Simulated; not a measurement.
## Nudged elastic band, with input and output: SiH4BrF

The run: nudged elastic band of SiH4BrF. Method and program: RKS PBE0-D4/def2-SVP.

Some settings of this run were made unusual or wrong on purpose. Figures and captions count atoms from 1; the log counts them from 0 in places.

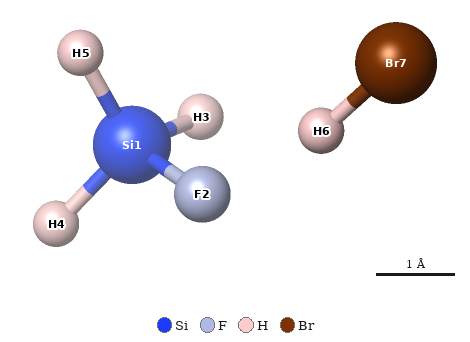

*The input geometry (ball-and-stick view, seen at a tilt; atoms are numbered from 1 in the order of the input).*

Bond lengths as drawn: Br–H 1.42 Å, F–Si 1.61 Å and H–Si 1.48 Å.

**The input**
```yaml
crystal:
  periodic: [false, false, false]
  atoms:
    - {symbol: Si, position_ang: [-0.907110, -0.564855, 0.456983]}
    - {symbol: F, position_ang: [0.616560, -0.079292, 0.648828]}
    - {symbol: H, position_ang: [-0.943876, -1.495541, -0.693142]}
    - {symbol: H, position_ang: [-1.320462, -1.242530, 1.706326]}
    - {symbol: H, position_ang: [-1.735084, 0.634712, 0.200559]}
    - {symbol: H, position_ang: [1.872610, 1.007243, -0.612856]}
    - {symbol: Br, position_ang: [2.417461, 1.740162, -1.706697]}
basis:
  gaussian: {orbitals: def2-SVP}
hamiltonian: {xc: pbe0, dispersion: d4}
neb:
  images: 5
  climbing: true
  max_iterations: 30
  initial_path: idpp
  f_tol: 2.0
  final_atoms:
    - {symbol: Si, position_ang: [-0.984261, 0.036711, -0.190842]}
    - {symbol: F, position_ang: [2.236651, -0.779816, 0.860594]}
    - {symbol: H, position_ang: [-0.642392, -1.274154, -0.780298]}
    - {symbol: H, position_ang: [-0.995399, -0.008689, 1.285778]}
    - {symbol: H, position_ang: [-2.264612, 0.550880, -0.724532]}
    - {symbol: H, position_ang: [2.048241, -0.018947, 0.361867]}
    - {symbol: Br, position_ang: [0.601873, 1.493916, -0.812567]}
```

Run on 4 threads of Intel Xeon @ 2.50GHz, 180 GiB of memory available, shared host.

Run as:
```bash
dft run in.yaml --threads 4 --pin off --events-out ev --progress --plain --max-ram 9574MiB
```

**What the program printed**
```
Functional definition: PBE0
  name "PBE0"
  cite "Adamo & Barone, J. Chem. Phys. 110, 6158 (1999) doi:10.1063/1.478522"
  cite "Perdew, Burke & Ernzerhof, Phys. Rev. Lett. 77, 3865 (1996) doi:10.1103/PhysRevLett.77.3865"
  parent pbe
  parameter a = 0.25
  parameter kappa = 0.804
  parameter beta = 0.06672455060314922
  exchange = (1 - a)*pbe_x(kappa = kappa, mu = beta*pi^2/3) + a*exact_x
  correlation = pbe_c(beta = beta)
859 factors; integrals over basis functions are off by at most 3.6e-4 eV
mean field evaluation 1: about -80678.9090 eV, gradient 2.6e1 eV
mean field evaluation 2: about -80677.9982 eV, gradient 3.6e1 eV
mean field evaluation 4: about -80679.9123 eV, gradient 7.0e-1 eV
mean field evaluation 8: about -80679.9196 eV, gradient 2.4e-3 eV
mean field -80679.91956405 eV, -2964.9323571652 hartree, gradient 1.3e-5 eV, S^2 0.000000; 0 other end points of the search recorded, 0 dependent functions left out
the calculation of the forces begins
reference -80679.91959015 eV, -2964.9323581242 hartree; 31, 31 occupied and 53, 53 virtual orbitals, 859 factors
861 factors; integrals over basis functions are off by at most 8.8e-4 eV
mean field evaluation 16: about -80679.6262 eV, gradient 7.5e-1 eV
mean field -80679.63318967 eV, -2964.9218331009 hartree, gradient 2.0e-5 eV, S^2 0.000000; 0 other end points of the search recorded, 0 dependent functions left out
[... from here on the field's lines of each further geometry are left out, up to the last ...]
NEB iter   1: max|band force component| = 4.993e0 eV/Å  barrier→ = 4.2533 eV  barrier← = 3.9900 eV  Δτ_max = 0.2000 Å  (171 SCF iters)
NEB iter   2: max|band force component| = 3.386e0 eV/Å  barrier→ = 2.9528 eV  barrier← = 2.6895 eV  Δτ_max = 0.2000 Å  (141 SCF iters)
NEB iter   3: max|band force component| = 5.788e0 eV/Å  barrier→ = 1.9855 eV  barrier← = 1.7222 eV  Δτ_max = 0.1006 Å  (139 SCF iters)
the calculation of the forces begins
reference -80679.59314148 eV, -2964.9203613572 hartree; 31, 31 occupied and 53, 53 virtual orbitals, 861 factors
861 factors; integrals over basis functions are off by at most 8.0e-4 eV
mean field -80678.31307236 eV, -2964.8733196844 hartree, gradient 2.0e-5 eV, S^2 0.000000; 1 other end points of the search recorded, 0 dependent functions left out
the calculation of the forces begins
reference -80678.31309512 eV, -2964.8733205210 hartree; 31, 31 occupied and 53, 53 virtual orbitals, 861 factors
NEB iter   4: max|band force component| = 1.274e0 eV/Å  barrier→ = 1.5797 eV  barrier← = 1.3164 eV  CI = image 3  Δτ_max = 0.0000 Å  (245 SCF iters)
```

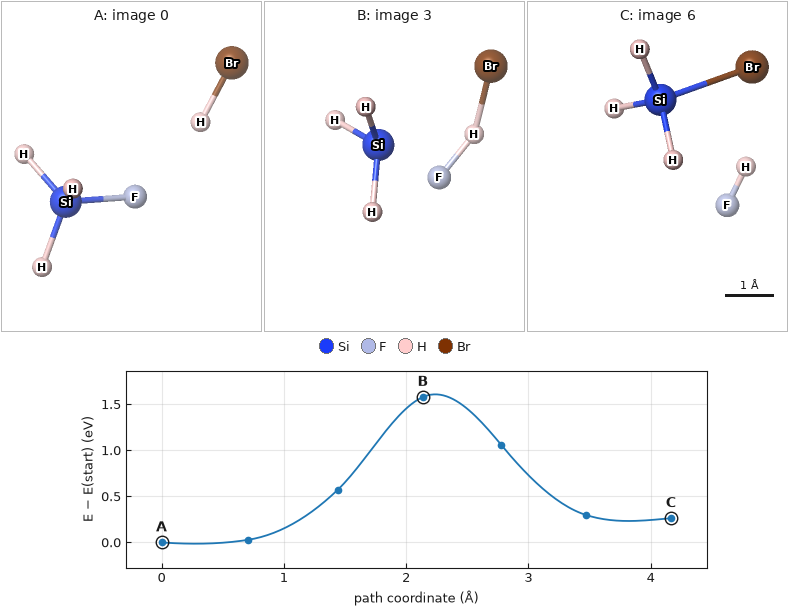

*Images of the last band (counted from 0; ball-and-stick, seen at a tilt) above the energy along the path; the line is a cubic interpolation that uses the forces.*

The highest image is number 3, 1.580 eV above the start and 1.316 eV above the end (the climbing image); the end lies 0.263 eV above the start. The path is 4.17 Å long. The band converged in 4 iterations. The end points carry forces over 0.1 eV/Å, so they aren't fully relaxed minima and the barriers are approximate.

```
Total energy: -80678.41358072 eV, -2964.8770132987 hartree
Atom 0 at    -0.719915    -0.164162     0.084519 Å, force     0.830209    -0.091911     0.057961 eV/Å
Atom 1 at     1.068671    -0.604690     0.682123 Å, force    -1.076979     0.067567    -0.007696 eV/Å
Atom 2 at    -0.737548    -1.216623    -0.954542 Å, force    -0.046150    -0.074388     0.035482 eV/Å
Atom 3 at    -1.118047    -0.506547     1.465653 Å, force    -0.226181    -0.131036     0.072888 eV/Å
Atom 4 at    -1.730336     0.916673    -0.340775 Å, force     1.002545    -0.104927     0.155984 eV/Å
Atom 5 at     1.675627     0.165630     0.040339 Å, force    -0.090557    -0.071309     0.049185 eV/Å
Atom 6 at     1.561649     1.409617    -0.977316 Å, force    -0.392887     0.406006    -0.363803 eV/Å
Dipole moment:    -0.424575    -0.225666     0.141213 e Å
```

**The last band as extended XYZ (Å, eV, eV/Å)**
```
7
Properties=species:S:1:pos:R:3:forces:R:3 image=0 energy=-80679.99326
Si   -0.9071   -0.5649    0.4570   -0.6755  -0.2072  -0.1049
F     0.6166   -0.0793    0.6488    0.9324   0.3073   0.0981
H    -0.9439   -1.4955   -0.6931   -0.0364  -0.1041  -0.1087
H    -1.3205   -1.2425    1.7063   -0.0661  -0.0692   0.1055
H    -1.7351    0.6347    0.2006   -0.1137   0.1041  -0.0220
H     1.8726    1.0072   -0.6129   -0.0445  -0.0411   0.0504
Br    2.4175    1.7402   -1.7067    0.0038   0.0102  -0.0185
7
Properties=species:S:1:pos:R:3:forces:R:3 image=1 energy=-80679.96415
Si   -0.8571   -0.4940    0.3557    1.1854   0.0569   0.2882
F     0.7695   -0.2558    0.7091   -0.9921  -0.0209  -0.2151
H    -0.8764   -1.4539   -0.7754   -0.1230  -0.0572  -0.0035
H    -1.3975   -1.0440    1.6212   -0.2016  -0.0793  -0.0296
H    -1.5186    0.7866   -0.0110    0.1151   0.0240   0.0350
H     1.8425    0.7502   -0.4250   -0.0153   0.1292  -0.0994
Br    2.0377    1.7107   -1.4746    0.0314  -0.0526   0.0245
7
Properties=species:S:1:pos:R:3:forces:R:3 image=2 energy=-80679.42182
Si   -0.7645   -0.3464    0.2354   -0.0683  -0.3348   0.1573
F     0.8536   -0.4376    0.6908   -0.5859   0.3647   0.0048
H    -0.7869   -1.3083   -0.8930   -0.1946  -0.1535   0.0682
H    -1.2629   -0.7316    1.5662   -0.5245  -0.3375   0.0634
H    -1.6469    0.8302   -0.1948    1.0717  -0.0582   0.2159
H     1.8229    0.4528   -0.2192    0.1094   0.4366  -0.3652
Br    1.7849    1.5408   -1.1854    0.1922   0.0828  -0.1444
7
Properties=species:S:1:pos:R:3:forces:R:3 image=3 energy=-80678.41356
Si   -0.7199   -0.1642    0.0845    0.8302  -0.0919   0.0580
F     1.0687   -0.6047    0.6821   -1.0770   0.0676  -0.0077
H    -0.7375   -1.2166   -0.9545   -0.0461  -0.0744   0.0355
H    -1.1180   -0.5065    1.4657   -0.2262  -0.1310   0.0729
H    -1.7303    0.9167   -0.3408    1.0025  -0.1049   0.1560
H     1.6756    0.1656    0.0403   -0.0906  -0.0713   0.0492
Br    1.5616    1.4096   -0.9773   -0.3929   0.4060  -0.3638
7
Properties=species:S:1:pos:R:3:forces:R:3 image=4 energy=-80678.93041
Si   -0.7328    0.0238   -0.0676    0.5499   0.3891  -0.2075
F     1.3148   -0.8232    0.7719    0.7093   0.5731  -0.5143
H    -0.7858   -1.1293   -1.0035    0.1027   0.0882   0.0096
H    -1.0868   -0.3898    1.3357    0.3848   0.3102  -0.2381
H    -1.7331    1.0669   -0.4465    0.0617  -0.0288  -0.0908
H     1.7567   -0.0786    0.2337   -0.5661  -1.6405   1.1865
Br    1.2671    1.3302   -0.8238   -1.2421   0.3087  -0.1453
7
Properties=species:S:1:pos:R:3:forces:R:3 image=5 energy=-80679.69494
Si   -0.7970    0.2024   -0.1955    0.2049   0.2321  -0.0628
F     1.4440   -1.1997    0.8262    0.3975   0.4354  -0.2562
H    -0.7928   -0.9964   -1.0718   -0.0025   0.0365  -0.0033
H    -0.9242   -0.1546    1.2441    0.1135   0.1519  -0.0953
H    -1.8570    1.1694   -0.5790   -0.1227  -0.0566  -0.0520
H     1.8208   -0.4217    0.4389   -0.2478  -0.6511   0.3292
Br    1.1063    1.4004   -0.6629   -0.3430  -0.1482   0.1403
7
Properties=species:S:1:pos:R:3:forces:R:3 image=6 energy=-80679.72999
Si   -0.8867    0.4040   -0.2387    0.1277  -0.0414   0.0273
F     1.7382   -1.6470    0.7858   -0.1056   0.1192  -0.0549
H    -0.8907   -0.7913   -1.1070   -0.0165  -0.1219  -0.0828
H    -1.1190    0.0570    1.1784   -0.0384  -0.0402   0.1381
H    -1.8549    1.4177   -0.7117   -0.1106   0.0892  -0.0442
H     1.8682   -0.7806    0.4767    0.0416  -0.0589   0.0261
Br    1.1451    1.3401   -0.3834    0.1018   0.0539  -0.0097
```

**What the run reported**

- outcome: converged
- highest image above the start: 1.580 eV
- highest image above the end: 1.316 eV
- dipole moment (one image of the band): 2.41 D
- wall time: 47 s (CPU time 2.5 min)
- peak memory: 0.4 GiB

**Diagnosis**

This input holds a deliberate fault: tolerance too loose. The run converged all the same; its numbers are those of the faulty input and shouldn't be used.
